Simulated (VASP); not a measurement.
# SnO₂: electron bands, by element

Cassiterite (SnO₂) (space group P4₂/mnm, No. 136), a = 4.765 Å and c = 3.209 Å. Computed with r²SCAN in VASP (6 × 6 × 8 k-points). The size of the dots shows how much of each state lies on each element, as shares of the weight projected on atoms.

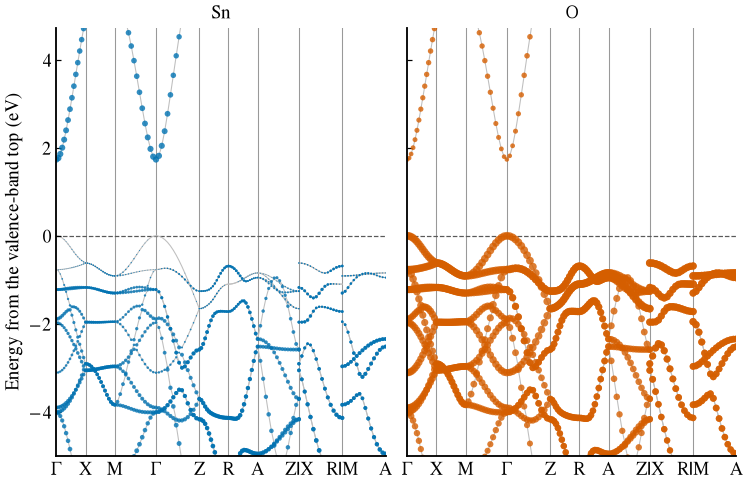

At the valence-band top, at Γ, nearly all of the weight lies on O. At the conduction-band bottom, at Γ, 66 % of the weight lies on Sn and 34 % on O. Both band edges lie at Γ on this path. The gap is 1.73 eV and direct on this path, to within 0.01 eV. The run leaves out spin–orbit coupling, which for Sn splits and shifts bands noticeably.

Measured cost: 3 min on 4 MPI ranks of Intel Xeon Platinum 8259CL at 2.50GHz (Skylake/Cascade Lake), shared host (VASP, SCF and bands, r2SCAN, SnO2, 6 atoms, k-mesh 6×6×8, cutoff 520 eV).
